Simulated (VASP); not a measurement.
## MgCr2O4: magnetic orders

Wanted: the lowest of several collinear orders of MgCr2O4. The start is a cell from a database of measured crystal structures.

Program: VASP 6.6.1. Level of theory: PBE, DFT+U (Cr d 3.5 eV), spin-polarised, from parallel moments; plane waves and PAW (Mg, Cr_pv, O), in the first sound run; inputs show where later runs differ. Results are calculated unless marked as measured.

## (1) The starting structure

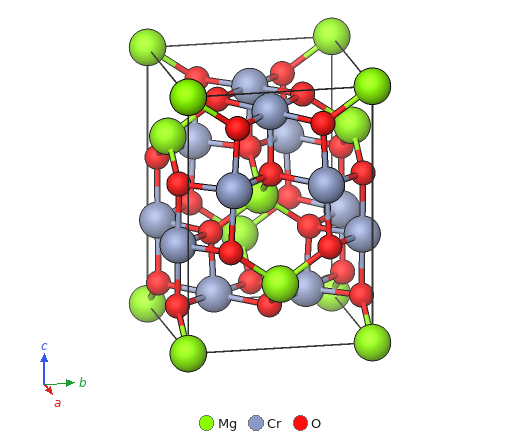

The starting structure, seen slightly off an axis (magnesium green, chromium light blue, oxygen red). This picture shows the conventional cell, with its axes. Some periodic images of atoms are drawn too.

As a file:

```
Mg Cr O
1.0
    -2.94599    2.94599    4.15838
     2.94599   -2.94599    4.15838
     2.94599    2.94599   -4.15838
Mg Cr O
2 4 8
Direct
  0.75000 0.25000 0.50000
  0.00000 0.00000 0.00000
  0.37500 0.62500 0.75000
  0.37500 0.12500 0.75000
  0.87500 0.62500 0.25000
  0.37500 0.62500 0.25000
  0.13480 0.86650 0.26830
  0.61650 0.84820 0.23170
  0.59820 0.86650 0.73170
  0.61650 0.38480 0.76830
  0.61520 0.38350 0.23170
  0.13350 0.86520 0.73170
  0.15180 0.38350 0.76830
  0.13350 0.40180 0.26830
```

## (2) Magnetic order, start order ferro

Each run starts from other signs of the moments at the same geometry and cutoff; gentle mixing helps it keep them. Any wave vector in a name is a fraction of the reciprocal vectors of the first cell as typed.

Contents of INCAR:

```
SYSTEM = MgCr2O4
PREC = Normal
ENCUT = 480
EDIFF = 1E-06
NELM = 150
ISMEAR = -1
SIGMA = 0.1
LREAL = .FALSE.
ALGO = Normal
GGA = PE
NBANDS = 67
ISPIN = 2
MAGMOM = 0 0 3 3 3 3 0 0 0 0 0 0 0 0
LDAU = .TRUE.
LDAUTYPE = 2
LDAUL = -1 2 -1
LDAUU = 0 3.5 0
LDAUJ = 0 0 0
LDAUPRINT = 1
LASPH = .TRUE.
LMAXMIX = 4
LORBIT = 11
LWAVE = .FALSE.
LCHARG = .TRUE.
KPAR = 4
AMIX = 0.2
BMIX = 1E-04
AMIX_MAG = 0.8
BMIX_MAG = 1E-04
```

Contents of POSCAR:

```
MgCr2O4
1.0
   -2.9459950000      2.9459950000      4.1583850000
    2.9459950000     -2.9459950000      4.1583850000
    2.9459950000      2.9459950000     -4.1583850000
Mg Cr O
2 4 8
Direct
    0.7500000000      0.2500000000      0.5000000000
    0.0000000000      0.0000000000      0.0000000000
    0.3750000000      0.6250000000      0.7500000000
    0.3750000000      0.1250000000      0.7500000000
    0.8750000000      0.6250000000      0.2500000000
    0.3750000000      0.6250000000      0.2500000000
    0.1348000000      0.8665000000      0.2683000000
    0.6165000000      0.8482000000      0.2317000000
    0.5982000000      0.8665000000      0.7317000000
    0.6165000000      0.3848000000      0.7683000000
    0.6152000000      0.3835000000      0.2317000000
    0.1335000000      0.8652000000      0.7317000000
    0.1518000000      0.3835000000      0.7683000000
    0.1335000000      0.4018000000      0.2683000000
```

Contents of KPOINTS:

```
Automatic mesh
0
Gamma
8 8 8
0 0 0
```

Potentials, in the order of the species: Mg, Cr_pv and O (PBE family, release 64).

Run with:

```sh
$ mpirun -np 4 vasp_std
```

What it wrote:

```text
[banner, memory and clock lines left out]
running    4 mpi-ranks, on    1 nodes
 distrk:  each k-point on    1 cores,    4 groups
 distr:  one band on    1 cores,    1 groups

 POSCAR found type information on POSCAR MgCrO
 POSCAR found :  3 types and      14 ions
 LDA part: xc-table for (Slater+PW92), standard interpolation
 POSCAR, INCAR and KPOINTS ok, starting setup
 FFT: planning ... GRIDC
 FFT: planning ... GRID_SOFT
 FFT: planning ... GRID
 WAVECAR not read
 entering main loop
       N       E                     dE             d eps       ncg     rms          rms(c)
DAV:   1     0.128234730635E+04    0.12823E+04   -0.51271E+04 16636   0.153E+03
DAV:   2     0.279286455723E+02   -0.12544E+04   -0.11599E+04 16918   0.472E+02
DAV:   3    -0.115392636364E+03   -0.14332E+03   -0.14020E+03 16958   0.169E+02
DAV:   4    -0.119773863214E+03   -0.43812E+01   -0.43207E+01 19004   0.299E+01
DAV:   5    -0.119876454177E+03   -0.10259E+00   -0.10244E+00 20292   0.434E+00    0.439E+01
DAV:   6    -0.104469169606E+03    0.15407E+02   -0.51715E+01 21117   0.401E+01    0.244E+01
DAV:   7    -0.103976337265E+03    0.49283E+00   -0.14264E+01 19832   0.189E+01    0.187E+01
DAV:   8    -0.104054881682E+03   -0.78544E-01   -0.20666E+00 18150   0.126E+01    0.145E+01
DAV:   9    -0.104269849057E+03   -0.21497E+00   -0.15247E+00 20084   0.121E+01    0.805E+00
DAV:  10    -0.104140006546E+03    0.12984E+00   -0.51388E-01 18602   0.682E+00    0.156E+00
DAV:  11    -0.104127812070E+03    0.12194E-01   -0.19813E-01 19706   0.242E+00    0.491E-01
DAV:  12    -0.104127271204E+03    0.54087E-03   -0.21001E-02 17685   0.101E+00    0.363E-01
DAV:  13    -0.104127119824E+03    0.15138E-03   -0.24518E-03 17772   0.372E-01    0.208E-01
DAV:  14    -0.104127286057E+03   -0.16623E-03   -0.12623E-03 19515   0.178E-01    0.738E-02
DAV:  15    -0.104127317756E+03   -0.31699E-04   -0.13865E-04 17938   0.600E-02    0.414E-02
DAV:  16    -0.104127315376E+03    0.23805E-05   -0.73974E-05 19554   0.433E-02    0.218E-02
DAV:  17    -0.104127319225E+03   -0.38491E-05   -0.13710E-05 16512   0.215E-02    0.115E-02
DAV:  18    -0.104127319280E+03   -0.54953E-07   -0.27114E-06 12836   0.945E-03
   1 F= -.10412732E+03 E0= -.10412732E+03  d E =-.229260E-06  mag=    12.0000
```

Elapsed: 4 min, on 4 MPI ranks of AMD EPYC 7R43, shared host; peak memory 2.6 GiB.

The logs omit lines about the potential files and the build; timing stands in the text.

OUTCAR, selected parts (step 2):

```text
ion  position               nearest neighbor table
   1  0.750  0.250  0.500-  10 1.93  11 1.93   8 1.93  13 1.93   2 3.61   2 3.61   2 3.61   2 3.61

  LATTYP: Found a body centered tetragonal cell.
 ALAT       =     5.8919900000
 C/A-ratio  =     1.4115383767

 Subroutine GETGRP returns: Found 16 space group operations
 (whereof  8 operations were pure point group operations)

The static configuration has the point symmetry D_2d.
 The point group associated with its full space group is D_4h.

 Found     59 irreducible k-points:

   k-points           NKPTS =     59   k-points in BZ     NKDIM =     59   number of bands    NBANDS=     67

   dimension x,y,z NGX =    32 NGY =   32 NGZ =   32
   dimension x,y,z NGXF=    64 NGYF=   64 NGZF=   64

   ENCUT  =  480.0 eV  35.28 Ry    5.94 a.u.  10.52 10.52 10.52*2*pi/ulx,y,z

   NELECT =     100.0000    total number of electrons

 k-points in reciprocal lattice and weights: Automatic mesh
   0.00000000  0.00000000  0.00000000       0.002
   0.12500000 -0.00000000  0.00000000       0.016
   0.25000000 -0.00000000  0.00000000       0.016
   0.37500000 -0.00000000  0.00000000       0.016
   0.50000000 -0.00000000  0.00000000       0.008
   0.12500000  0.12500000  0.00000000       0.016
   0.25000000  0.12500000  0.00000000       0.031
   0.37500000  0.12500000  0.00000000       0.031
   0.50000000  0.12500000  0.00000000       0.031
[...]
-0.37500000 -0.37500000  0.37500000       0.004
   0.50000000  0.50000000  0.50000000       0.002

atom =   3  type =  2  l = 2

 onsite density matrix

spin component  1

  0.3044  0.0000  0.0000  0.0037  0.0000
  0.0000  0.9531  0.0049  0.0000  0.0000
  0.0000  0.0049  0.3041  0.0000 -0.0049
  0.0037  0.0000  0.0000  0.9531 -0.0000
  0.0000  0.0000 -0.0049 -0.0000  0.9531

spin component  2

  0.2140 -0.0000  0.0000 -0.0089 -0.0000
 -0.0000  0.0482 -0.0058  0.0000  0.0009
  0.0000 -0.0058  0.2133 -0.0000  0.0077
 -0.0089  0.0000 -0.0000  0.0467 -0.0000
 -0.0000  0.0009  0.0077 -0.0000  0.0475

 occupancies and eigenvectors

  o =  0.0463  v =  0.0000  0.0000  0.0000  0.0000  0.0000  0.0529  0.0000 -0.0000  0.9986  0.0000      0.0000  0.0000  0.0000  0.0000  0.0000  0.0000  0.0000  0.0000  0.0000  0.0000
  o =  0.0463  v =  0.0000  0.0000  0.0000  0.0000  0.0000  0.0000 -0.5777 -0.0578 -0.0000  0.8142      0.0000  0.0000  0.0000  0.0000  0.0000  0.0000  0.0000  0.0000  0.0000  0.0000
  o =  0.0489  v =  0.0000  0.0000  0.0000  0.0000  0.0000  0.0000 -0.8155 -0.0018 -0.0000 -0.5788      0.0000  0.0000  0.0000  0.0000  0.0000  0.0000  0.0000  0.0000  0.0000  0.0000
  o =  0.2139  v =  0.0000  0.0000  0.0000  0.0000  0.0000  0.0000 -0.0349  0.9983  0.0000  0.0461      0.0000  0.0000  0.0000  0.0000  0.0000  0.0000  0.0000  0.0000  0.0000  0.0000
  o =  0.2145  v =  0.0000  0.0000  0.0000  0.0000  0.0000 -0.9986  0.0000 -0.0000  0.0529  0.0000      0.0000  0.0000  0.0000  0.0000  0.0000  0.0000  0.0000  0.0000  0.0000  0.0000
  o =  0.3040  v =  0.0000  0.0075 -0.9999 -0.0000 -0.0075  0.0000  0.0000  0.0000  0.0000  0.0000      0.0000  0.0000  0.0000  0.0000  0.0000  0.0000  0.0000  0.0000  0.0000  0.0000
  o =  0.3044  v =  1.0000 -0.0000  0.0000 -0.0057  0.0000  0.0000  0.0000  0.0000  0.0000  0.0000      0.0000  0.0000  0.0000  0.0000  0.0000  0.0000  0.0000  0.0000  0.0000  0.0000
  o =  0.9531  v = -0.0000 -0.5895  0.0016 -0.0000 -0.8078  0.0000  0.0000  0.0000  0.0000  0.0000      0.0000  0.0000  0.0000  0.0000  0.0000  0.0000  0.0000  0.0000  0.0000  0.0000
  o =  0.9532  v = -0.0057 -0.0000 -0.0000 -1.0000  0.0000  0.0000  0.0000  0.0000  0.0000  0.0000      0.0000  0.0000  0.0000  0.0000  0.0000  0.0000  0.0000  0.0000  0.0000  0.0000
  o =  0.9532  v =  0.0000 -0.8077 -0.0105  0.0000  0.5895  0.0000  0.0000  0.0000  0.0000  0.0000      0.0000  0.0000  0.0000  0.0000  0.0000  0.0000  0.0000  0.0000  0.0000  0.0000

atom =   4  type =  2  l = 2

 onsite density matrix

spin component  1

  0.3044 -0.0037  0.0000 -0.0000  0.0000
 -0.0037  0.9531  0.0000 -0.0000  0.0000
  0.0000  0.0000  0.3041 -0.0049  0.0049
 -0.0000 -0.0000 -0.0049  0.9531  0.0000
  0.0000  0.0000  0.0049  0.0000  0.9531

spin component  2

  0.2140  0.0089  0.0000  0.0000  0.0000
  0.0089  0.0467 -0.0000 -0.0000 -0.0000
  0.0000 -0.0000  0.2133  0.0058 -0.0077
  0.0000 -0.0000  0.0058  0.0482  0.0009
  0.0000 -0.0000 -0.0077  0.0009  0.0475

 occupancies and eigenvectors

  o =  0.0463  v =  0.0000  0.0000  0.0000  0.0000  0.0000 -0.0529  0.9986  0.0000  0.0000  0.0000      0.0000  0.0000  0.0000  0.0000  0.0000  0.0000  0.0000  0.0000  0.0000  0.0000
  o =  0.0463  v =  0.0000  0.0000  0.0000  0.0000  0.0000  0.0000 -0.0000 -0.0578  0.5777 -0.8142      0.0000  0.0000  0.0000  0.0000  0.0000  0.0000  0.0000  0.0000  0.0000  0.0000
  o =  0.0489  v =  0.0000  0.0000  0.0000  0.0000  0.0000  0.0000 -0.0000 -0.0018  0.8155  0.5788      0.0000  0.0000  0.0000  0.0000  0.0000  0.0000  0.0000  0.0000  0.0000  0.0000
  o =  0.2139  v =  0.0000  0.0000  0.0000  0.0000  0.0000  0.0000 -0.0000  0.9983  0.0349 -0.0461      0.0000  0.0000  0.0000  0.0000  0.0000  0.0000  0.0000  0.0000  0.0000  0.0000
  o =  0.2145  v =  0.0000  0.0000  0.0000  0.0000  0.0000 -0.9986 -0.0529 -0.0000 -0.0000 -0.0000      0.0000  0.0000  0.0000  0.0000  0.0000  0.0000  0.0000  0.0000  0.0000  0.0000
  o =  0.3040  v =  0.0000  0.0000 -0.9999 -0.0075  0.0075  0.0000  0.0000  0.0000  0.0000  0.0000      0.0000  0.0000  0.0000  0.0000  0.0000  0.0000  0.0000  0.0000  0.0000  0.0000
  o =  0.3044  v =  1.0000  0.0057  0.0000  0.0000 -0.0000  0.0000  0.0000  0.0000  0.0000  0.0000      0.0000  0.0000  0.0000  0.0000  0.0000  0.0000  0.0000  0.0000  0.0000  0.0000
  o =  0.9531  v =  0.0000 -0.0000  0.0016  0.5895  0.8078  0.0000  0.0000  0.0000  0.0000  0.0000      0.0000  0.0000  0.0000  0.0000  0.0000  0.0000  0.0000  0.0000  0.0000  0.0000
  o =  0.9532  v =  0.0057 -1.0000  0.0000 -0.0000  0.0000  0.0000  0.0000  0.0000  0.0000  0.0000      0.0000  0.0000  0.0000  0.0000  0.0000  0.0000  0.0000  0.0000  0.0000  0.0000
  o =  0.9532  v = -0.0000  0.0000  0.0105 -0.8077  0.5895  0.0000  0.0000  0.0000  0.0000  0.0000      0.0000  0.0000  0.0000  0.0000  0.0000  0.0000  0.0000  0.0000  0.0000  0.0000

atom =   5  type =  2  l = 2

 onsite density matrix

spin component  1

  0.3044 -0.0000  0.0000 -0.0037 -0.0000
 -0.0000  0.9531 -0.0049  0.0000 -0.0000
  0.0000 -0.0049  0.3041  0.0000 -0.0049
 -0.0037  0.0000  0.0000  0.9531  0.0000
 -0.0000 -0.0000 -0.0049  0.0000  0.9531

spin component  2

  0.2140 -0.0000  0.0000  0.0089 -0.0000
 -0.0000  0.0482  0.0058 -0.0000 -0.0009
  0.0000  0.0058  0.2133 -0.0000  0.0077
[...]
o =  0.2145  v =  0.0000  0.0000  0.0000  0.0000  0.0000 -0.9986  0.0529 -0.0000  0.0000  0.0000      0.0000  0.0000  0.0000  0.0000  0.0000  0.0000  0.0000  0.0000  0.0000  0.0000
  o =  0.3040  v =  0.0000 -0.0000 -0.9999  0.0075  0.0075  0.0000  0.0000  0.0000  0.0000  0.0000      0.0000  0.0000  0.0000  0.0000  0.0000  0.0000  0.0000  0.0000  0.0000  0.0000
  o =  0.3044  v = -1.0000  0.0057 -0.0000  0.0000 -0.0000  0.0000  0.0000  0.0000  0.0000  0.0000      0.0000  0.0000  0.0000  0.0000  0.0000  0.0000  0.0000  0.0000  0.0000  0.0000
  o =  0.9531  v =  0.0000 -0.0000 -0.0016  0.5895 -0.8078  0.0000  0.0000  0.0000  0.0000  0.0000      0.0000  0.0000  0.0000  0.0000  0.0000  0.0000  0.0000  0.0000  0.0000  0.0000
  o =  0.9532  v = -0.0057 -1.0000  0.0000 -0.0000  0.0000  0.0000  0.0000  0.0000  0.0000  0.0000      0.0000  0.0000  0.0000  0.0000  0.0000  0.0000  0.0000  0.0000  0.0000  0.0000
  o =  0.9532  v =  0.0000 -0.0000  0.0105  0.8077  0.5895  0.0000  0.0000  0.0000  0.0000  0.0000      0.0000  0.0000  0.0000  0.0000  0.0000  0.0000  0.0000  0.0000  0.0000  0.0000

 average (electrostatic) potential at core
       1 -34.1249       2 -34.1249       3 -70.9429       4 -70.9429       5 -70.9429
       6 -70.9429       7 -69.4725       8 -69.4725       9 -69.4725      10 -69.4725
      11 -69.4725      12 -69.4725      13 -69.4725      14 -69.4725

 E-fermi :   6.2947

 spin component 1
 k-point     1 :       0.0000    0.0000    0.0000
  band No.  band energies     occupation
    ...
     52       3.8024      1.00000
     53       3.8032      1.00000
     54       4.2011      1.00000
     55       4.2012      1.00000
     56       4.2111      1.00000
     57       8.7618      0.00000
     58       8.7705      0.00000
     59       8.7988      0.00000
     60       8.7988      0.00000
     61       8.8012      0.00000
    ...

 k-point     2 :       0.1250   -0.0000    0.0000
  band No.  band energies     occupation
    ...
     52       3.8565      1.00000
     53       3.8573      1.00000
     54       4.2069      1.00000
     55       4.2132      1.00000
     56       4.2591      1.00000
     57       8.7174      0.00000
     58       8.7258      0.00000
     59       8.7582      0.00000
     60       8.7588      0.00000
     61       8.7608      0.00000
    ...

 k-point     3 :       0.2500   -0.0000    0.0000
  band No.  band energies     occupation
    ...
     52       3.9752      1.00000
     53       3.9798      1.00000
     54       4.2187      1.00000
     55       4.2254      1.00000
     56       4.3431      1.00000
     57       8.5882      0.00000
     58       8.5950      0.00000
     59       8.6565      0.00000
     60       8.6572      0.00000
     61       8.6715      0.00000
    ...

 k-point     4 :       0.3750   -0.0000    0.0000
  band No.  band energies     occupation
    ...
     52       4.0795      1.00000
     53       4.0874      1.00000
     54       4.2251      1.00000
     55       4.2317      1.00000
     56       4.4026      1.00000
     57       8.4740      0.00000
     58       8.4782      0.00000
     59       8.5373      0.00000
     60       8.5378      0.00000
     61       8.5910      0.00000
    ...

 k-point     5 :       0.5000   -0.0000    0.0000
  band No.  band energies     occupation
    ...
     52       4.1218      1.00000
     53       4.1314      1.00000
     54       4.2232      1.00000
     55       4.2291      1.00000
     56       4.4243      1.00000
     57       8.4471      0.00000
     58       8.4489      0.00000
     59       8.4698      0.00000
     60       8.4722      0.00000
     61       8.5598      0.00000
    ...

 k-point     6 :       0.1250    0.1250    0.0000
  band No.  band energies     occupation
    ...
     52       3.9217      1.00000
     53       3.9655      1.00000
     54       4.1767      1.00000
     55       4.2800      1.00000
     56       4.3190      1.00000
     57       8.6086      0.00000
     58       8.6619      0.00000
     59       8.6716      0.00000
     60       8.6832      0.00000
     61       8.7518      0.00000
    ...

  Total        7.9960519      7.9960519      7.8198682      0.0000000      0.0000000      0.0000000
  in kB       88.7436914     88.7436914     86.7883270      0.0000000      0.0000000      0.0000000
  external PRESSURE =      88.0919033 kB  Pullay stress =       0.0000000 kB

  energy-cutoff  :      480.00
  volume of cell :      144.36
      direct lattice vectors                 reciprocal lattice vectors
    -2.945995000  2.945995000  4.158385000     0.000000000  0.169721945  0.120238987
     2.945995000 -2.945995000  4.158385000     0.169721945  0.000000000  0.120238987
     2.945995000  2.945995000 -4.158385000     0.169721945  0.169721945  0.000000000

 POSITION                                       TOTAL-FORCE (eV/Angst)
 -----------------------------------------------------------------------------------
      0.00000      2.94599      2.07919        -0.000000     -0.000000      0.000000
      0.00000      0.00000      0.00000        -0.000000     -0.000000      0.000000
      2.94599      1.47300      1.03960        -0.000000     -0.000000      0.000000
      1.47300      2.94599     -1.03960        -0.000000     -0.000000      0.000000
      0.00000      1.47300      5.19798        -0.000000     -0.000000      0.000000
      1.47300      0.00000      3.11879        -0.000000     -0.000000      0.000000
      2.94599     -1.36517      3.04810         0.000000      0.376807     -0.293349
      1.36517     -0.00000      5.12729        -0.376807     -0.000000     -0.293349
      2.94600      1.36517      3.04810         0.000000     -0.376807     -0.293349
      1.58082      2.94599      0.96890         0.376807     -0.000000     -0.293349
     -0.00000      1.36517      3.18948        -0.000000     -0.376807      0.293349
      4.31117      0.00000      1.11029        -0.376807     -0.000000      0.293349
      2.94599      1.58082     -0.96890        -0.000000      0.376807      0.293349
      1.58082     -0.00000      1.11029         0.376807     -0.000000      0.293349
 -----------------------------------------------------------------------------------
    total drift:                                0.000000      0.000000     -0.000000

  FREE ENERGIE OF THE ION-ELECTRON SYSTEM (eV)
  ---------------------------------------------------
  free  energy   TOTEN  =      -104.1273192798 eV

  energy  without entropy=     -104.1273190505  energy(sigma->0) =     -104.12731917

 total charge
# of ion       s       p       d       tot
------------------------------------------
    1        0.168   0.197   0.086   0.452
    2        0.168   0.197   0.086   0.452
    3        0.301   6.349   4.007  10.657
    4        0.301   6.349   4.007  10.657
    5        0.301   6.349   4.007  10.657
    6        0.301   6.349   4.007  10.657
    7        1.558   3.538   0.000   5.095
    8        1.558   3.538   0.000   5.095
    9        1.558   3.538   0.000   5.095
   10        1.558   3.538   0.000   5.095
   11        1.558   3.538   0.000   5.095
   12        1.558   3.538   0.000   5.095
   13        1.558   3.538   0.000   5.095
   14        1.558   3.538   0.000   5.095
--------------------------------------------------
tot         14.003  54.092  16.201  84.296

 magnetization (x)
# of ion       s       p       d       tot
------------------------------------------
    1        0.004   0.004   0.001   0.009
    2        0.004   0.004   0.001   0.009
    3        0.028   0.028   2.892   2.948
    4        0.028   0.028   2.892   2.948
    5        0.028   0.028   2.892   2.948
    6        0.028   0.028   2.892   2.948
    7       -0.002  -0.018   0.000  -0.020
    8       -0.002  -0.018   0.000  -0.020
    9       -0.002  -0.018   0.000  -0.020
   10       -0.002  -0.018   0.000  -0.020
   11       -0.002  -0.018   0.000  -0.020
   12       -0.002  -0.018   0.000  -0.020
   13       -0.002  -0.018   0.000  -0.020
   14       -0.002  -0.018   0.000  -0.020
--------------------------------------------------
tot          0.102  -0.022  11.571  11.651

[... 6 further parts left out ...]
```

The magnetic state follows from one typed start and may not be the lowest. The gap is read on the k-mesh alone, so it is an upper bound where the band edges lie off the mesh.

Numbers from this step:

```yaml
electronic_cycles: 18
electrons: 100
free_energy_toten: -104.1273 eV
fermi_energy: 6.295 eV
moment_of_the_cell_from_the_last_line_of_the_log: 12 μB
metallic: no
gap_on_the_k_mesh: 2.986 eV
least_direct_gap_on_the_k_mesh: 2.986 eV
```

Spin moment in the PAW sphere by atom:

```csv
atom,spin moment in the PAW sphere (μB)
Mg1,0.01
Mg2,0.01
Cr3,2.95
Cr4,2.95
Cr5,2.95
Cr6,2.95
O7,-0.02
O8,-0.02
O9,-0.02
O10,-0.02
O11,-0.02
O12,-0.02
O13,-0.02
O14,-0.02
```

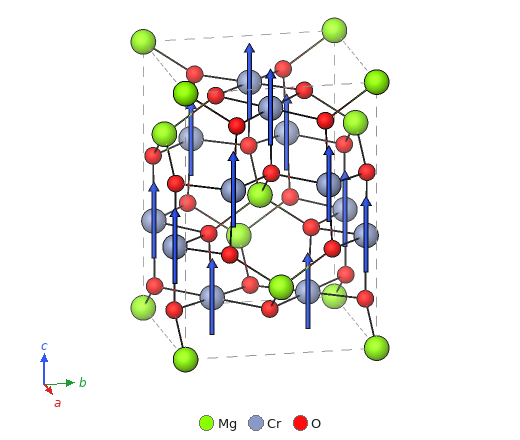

Spin moment in the PAW sphere as arrows, the longest 2.95 μB. Up and down stand for the sign. Arrows give size and sign along the axis of quantisation, drawn up and down the page. Some periodic images of atoms are drawn too.

(Part 1 of 3 ends here.)

[Lines on the potential files, build, host, timing and source positions are cut from VASP's logs without a mark.]

[Logs are printed without paths, hosts, clocks, repeated set-up lines and the standing remarks that a program may print on its own settings, such as how far it seeks lower states.]

[Hosts, paths, dates, database ids (printed as entryN), source tags and the programs' standing remarks are cut or masked in the printed files.]

[Runs that stopped without an error message from VASP are left out.]

[In band tables of VASP the shares of atoms and orbitals are scaled to a sum of 1 inside the atoms' spheres.]
